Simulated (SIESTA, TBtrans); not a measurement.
# Transport through point contact of two Al(111) tips, apexes (Al and Al) 2.71 Å apart as built, 3 x 3 cell, first of a series, part 4 of 4

The experiment to be met: the first peak of the conductance histogram of aluminium at 4.2 K lies at about 0.8 G0 and is taken as a one-atom contact (Quantum properties of atomic-sized conductors (review, 2002), arXiv cond-mat/0208239). Aim: the trend of the conductance over a series that starts from point contact of two Al(111) tips, apexes (Al and Al) 2.71 Å apart as built, 3 x 3 cell. The current runs along the third cell vector; the first and last atoms are layers of the leads.

SIESTA 5.4.2 and TBtrans 5.4.2; PBE, numerical atomic orbitals (DZP), PseudoDojo norm-conserving files converted to PSML; Green functions with half-infinite leads (the session's first sound run).

So far, conductance (G₀): step 4 (T(E) at 0 V, case apex distance 2.71 Å) 1.09; step 6 (another cell, case apex distance 2.86 Å) 1.07; step 8 (another cell, case apex distance 3.26 Å) 1.05; step 10 (another cell, case apex distance 3.76 Å) 0.847; step 12 (another cell, case apex distance 4.36 Å) 0.429.

## Step 14: T(E) at 0 V, case apex distance 5.06 Å

This step: PBE, numerical atomic orbitals (DZP), PseudoDojo norm-conserving files converted to PSML; Hamiltonian of the periodic cell between leads' self-energies (TBtrans 5.4.2).

File TBT.fdf:

```
TS.Voltage 0 eV
TBT.HS DEV.TSHS
%block TBT.k
  4 0 0 0.0
  0 4 0 0.0
  0 0 1 0.0
%endblock TBT.k
%block TBT.Contour.line
  from -1.02 eV to 1.02 eV
  delta 0.04 eV
  method mid-rule
%endblock TBT.Contour.line
TBT.T.Bulk true
TBT.DOS.Gf true
TBT.T.Eig 3
TBT.Elecs.Eta 0.0001 eV
%include DEV.fdf
```

The run is started by

```sh
OMP_NUM_THREADS=1 mpirun -n 4 tbtrans TBT.fdf > s5.tbt0.out
```

What it wrote:

```text
[set-up: chosen lines alone; mixer, timer, moment and ruler lines and repeats of a warning are left out throughout]
                           *  WELCOME TO TBtrans  *
reinit: Reading from file TBT.fdf
reinit: System Label: DEV
tbt: Number of transport k-points = 10
tbt: Electronic temperature (reference)             =  300.0000 K
tbt: No applied bias
tbt:           >> Electrodes <<
tbt: >> Left
tbt:   Chemical shift                               =    0.000000 eV
tbt:   Electronic temperature                       =  300.000000 K
[...]
Overlap          :  S(245,17574)|@R=2 =   0.00
 Right principal cell is extending out with 3456 elements:
    Atom 2 connects with atom 19
    Orbital 24 connects with orbital 245
    Hamiltonian value: |H(24,26570)|@R=-2 =  0.108E-06 eV
    Overlap          :  S(24,26570)|@R=-2 =   0.00
Region (17): [A]-device
  [ 28 -- 44 ]
  [ 1 -- 27 ]
  [ 28 -- 32 ]
  [ 45 -- 71 ]
  [ 32 -- 44 ]
Region (3): [TRI] device region
tbt: [memory] sum of electrode and sparse: 68.220 MB
tbt: Estimated file size of DEV.TBT.nc: 1.818 MB
[...]
Currents (ensure entire Fermi function window):
Left -> Right, V [V] / I [A]:  0.00000     V /  0.00000     A
Left -> Right, V [V] / P [W]:  0.00000     V /  0.00000     W
```

The job ended after 10 min (4 MPI ranks of Arm Neoverse V1, shared host; peak memory 0.58 GiB).

One spin. Table of transmission by energy, zero at the Fermi level:

| energy (eV) | transmission |
| --- | --- |
| -1.000 | 0.0900 |
| -0.800 | 0.106 |
| -0.600 | 0.120 |
| -0.560 | 0.128 |
| -0.400 | 0.116 |
| -0.200 | 0.112 |
| -0.080 | 0.135 |
| 0.000 | 0.120 |
| 0.200 | 0.110 |
| 0.320 | 0.118 |
| 0.400 | 0.109 |
| 0.600 | 0.107 |
| 0.800 | 0.104 |
| 1.000 | 0.107 |

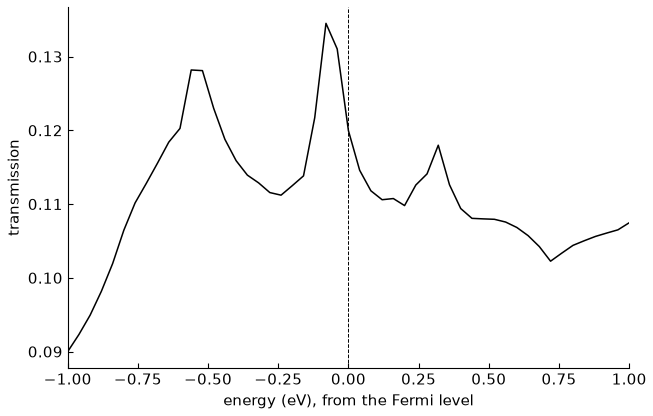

Transmission, plotted against energy.

The conductance is 0.121 G0, 0.11 times that of the case apex distance 2.71 Å. At the Fermi level one eigenchannel carries it, with T = 0.12 (means over the transverse mesh).

## Step 15: Comparing the runs

The series side by side:

| case | conductance (G₀) |
| --- | --- |
| apex distance 2.71 Å | 1.092 |
| apex distance 2.86 Å | 1.075 |
| apex distance 3.26 Å | 1.047 |
| apex distance 3.76 Å | 0.8471 |
| apex distance 4.36 Å | 0.4287 |
| apex distance 5.06 Å | 0.1215 |

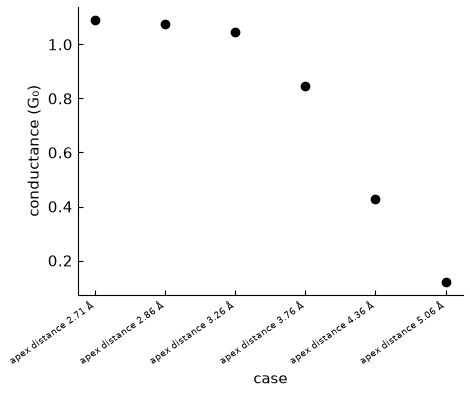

The series as plots.

The runs together. Table of transmission by energy, zero at the Fermi level:

| energy (eV) | apex distance 2.71 Å | apex distance 2.86 Å | apex distance 3.26 Å | apex distance 3.76 Å | apex distance 4.36 Å | apex distance 5.06 Å |
| --- | --- | --- | --- | --- | --- | --- |
| -1.000 | 0.919 | 0.947 | 1.02 | 0.853 | 0.387 | 0.0900 |
| -0.800 | 0.948 | 0.963 | 1.02 | 0.884 | 0.429 | 0.106 |
| -0.600 | 0.960 | 0.969 | 1.02 | 0.894 | 0.457 | 0.120 |
| -0.560 | 0.976 | 0.974 | 1.02 | 0.903 | 0.476 | 0.128 |
| -0.400 | 0.995 | 1.00 | 1.04 | 0.875 | 0.436 | 0.116 |
| -0.200 | 1.09 | 1.08 | 1.06 | 0.845 | 0.414 | 0.112 |
| -0.120 | 1.22 | 1.17 | 1.09 | 0.862 | 0.434 | 0.122 |
| 0.000 | 1.07 | 1.06 | 1.04 | 0.849 | 0.427 | 0.120 |
| 0.200 | 1.22 | 1.18 | 1.07 | 0.796 | 0.385 | 0.110 |
| 0.400 | 1.22 | 1.18 | 1.07 | 0.790 | 0.378 | 0.109 |
| 0.600 | 1.33 | 1.26 | 1.09 | 0.765 | 0.361 | 0.107 |
| 0.800 | 1.53 | 1.41 | 1.11 | 0.739 | 0.344 | 0.104 |
| 1.000 | 1.71 | 1.54 | 1.16 | 0.738 | 0.344 | 0.107 |

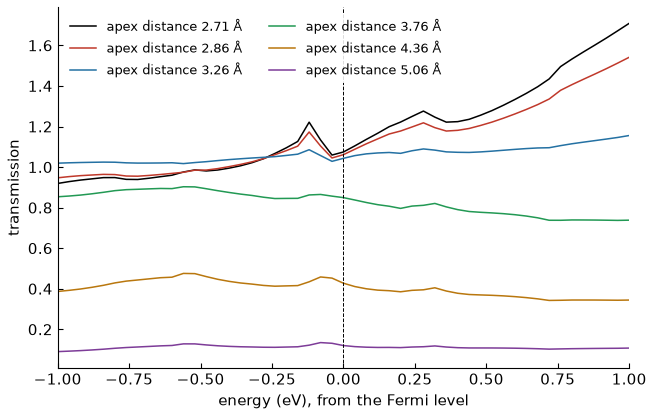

Transmission, plotted against energy.

## Step 16: Trend over the series

This step: conductance over a series of junctions (SIESTA post-processed).

The members are gathered to read the trend.

Table of conductance by apex distance:

| apex distance (Å) | conductance (G0 = 2e²/h, a cell) |
| --- | --- |
| 2.710 | 1.09 |
| 2.860 | 1.07 |
| 3.260 | 1.05 |
| 3.760 | 0.847 |
| 4.360 | 0.429 |
| 5.060 | 0.121 |

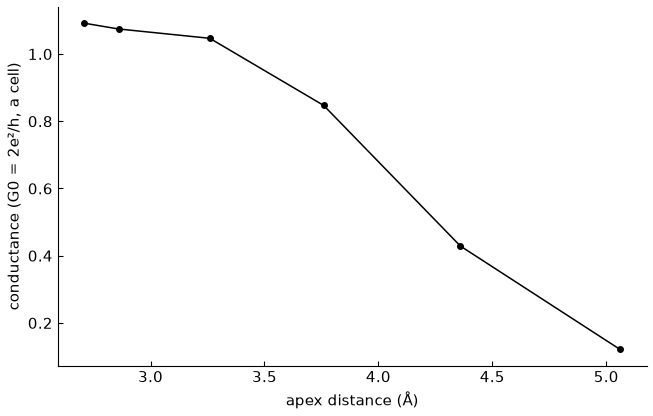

Conductance, plotted against apex distance.

## Step 17: What came out

| Quantity | Value |
| --- | --- |
| conductance, apex distance 2.71 Å | 1.09 G₀ |
| conductance, apex distance 5.06 Å | 0.121 G₀ |

What this shows: The conductance goes from 1.09 to 0.121 G0 as the apex distance goes from 2.71 to 5.06 Å; it stays within 3 % a step up to 3.26 and falls from there. Against the experiment, the case apex distance 2.86 Å gives 1.07 G0, which is higher. A histogram averages over many geometries, of which this is one. The geometry stands as built, unrelaxed; at zero bias the first case bears forces up to 0.57 eV/Å on atoms away from the electrode layers. The lower face lies in the electrode layer itself, so the junction's own Hamiltonian is kept there and the leads enter by their self-energies alone. The transverse mesh and the energy step were not refined, so the conductance is not shown to be converged. Of the session's 19 records, 5 are not shown: repeated electrode runs and relaxations, cycles of the same form as earlier ones, some side tests of settings, or summaries that rest on unsound runs.

[Logs are printed without paths, hosts, clocks, repeated set-up lines and the standing remarks that a program may print on its own settings, such as how far it seeks lower states.]

[Hosts, paths, dates, database ids (printed as entryN), source tags and the programs' standing remarks are cut or masked in the printed files.]

[The hand estimate by Mott's formula is printed only where it lies within 25 % of the full integral.]
